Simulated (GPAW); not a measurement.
Cs3Bi (Fm-3m), treated twice.

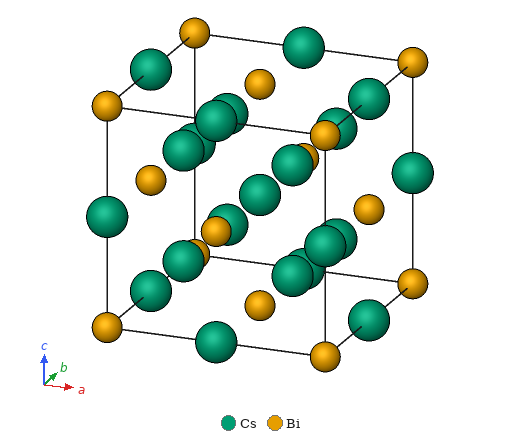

The structure (caesium teal, bismuth orange). Some periodic images of atoms are drawn too.

Symmetry: Fm-3m, No. 225, cubic system. The conventional cell has a = 9.393 Å, b = 9.393 Å, c = 9.393 Å, α = 90.00°, β = 90.00°, γ = 90.00°. Nearest to Cs lie 4 Bi at 4.07 Å and 4 Cs at 4.07 Å. Nearest to Cs lie 8 Cs at 4.07 Å. Nearest to Bi lie 8 Cs at 4.07 Å. Farther neighbours are not listed.

```cif
data_structure
_symmetry_space_group_name_H-M 'P 1'
_symmetry_Int_Tables_number 1
_cell_length_a 6.6420
_cell_length_b 6.6420
_cell_length_c 6.6420
_cell_angle_alpha 60.000
_cell_angle_beta 60.000
_cell_angle_gamma 60.000
_cell_volume 207.19
loop_
_atom_site_label
_atom_site_type_symbol
_atom_site_fract_x
_atom_site_fract_y
_atom_site_fract_z
_atom_site_occupancy
Cs1 Cs 0.25000 0.25000 0.25000 1
Cs2 Cs 0.75000 0.75000 0.75000 1
Cs3 Cs 0.50000 0.50000 0.50000 1
Bi4 Bi 0.00000 0.00000 0.00000 1
```

The cell and positions are those that the Materials Project relaxed with its own functionals (PBE, PBE+U or r2SCAN), kept fixed. Spin-orbit coupling is left out unless a run names it.

The first (GPAW, G0W0 on LDA, PAW, 2×2×2 mesh, 218 bands, screening to 60 eV, Godby-Needs plasmon pole) moved the gap on the mesh from 0.12 eV to 0.80 eV.

What gap does the second give (GPAW, one-shot HSE06 on LDA, PAW, 2×2×2 mesh, static)?

0.89 eV, that is +0.09 eV from the first. A hybrid holds a fixed share of exchange, and no screening is computed.

The 2×2×2 mesh is coarse for this cell, which bears on the long-range parts of exchange and screening.

Wall times in the study that this comes from, which may hold more runs than are used here (GPAW, Cs3Bi, 4 atoms, cutoff 450 eV), on shared hosts:

| run | level | k-mesh | bands | screening cutoff | frequencies | hardware | wall time |
| --- | --- | --- | --- | --- | --- | --- | --- |
| SCF | LDA | 4×4×4 | – | – | – | 4 MPI ranks of Arm Neoverse V2 | 11 s |
| states at fixed density | LDA | 2×2×2 | 480 | – | – | 3 MPI ranks of Arm Neoverse V2 | 74 s |
| G0W0 | LDA | 2×2×2 | 218 | 60 eV | plasmon pole | 4 MPI ranks of Arm Neoverse V2 | 24 s |
| hybrid levels | HSE06 on LDA | 2×2×2 | – | – | – | 4 MPI ranks of Arm Neoverse V2 | 2.9 s |

Each time is that of one step. Some steps read the files of earlier runs, which need not all be listed here.

[Paths, hosts, dates, memory and timing lines, banners, echoed tables and standing remarks are left out of the program output.]

[Logs are printed without paths, hosts, clocks, repeated set-up lines and the standing remarks that a program may print on its own settings, such as how far it seeks lower states.]

[Runs of the session that timed out or met a known fault of the program may be left out.]

[Hosts, paths, dates, database ids (printed as entryN), source tags and the programs' standing remarks are cut or masked in the printed files.]
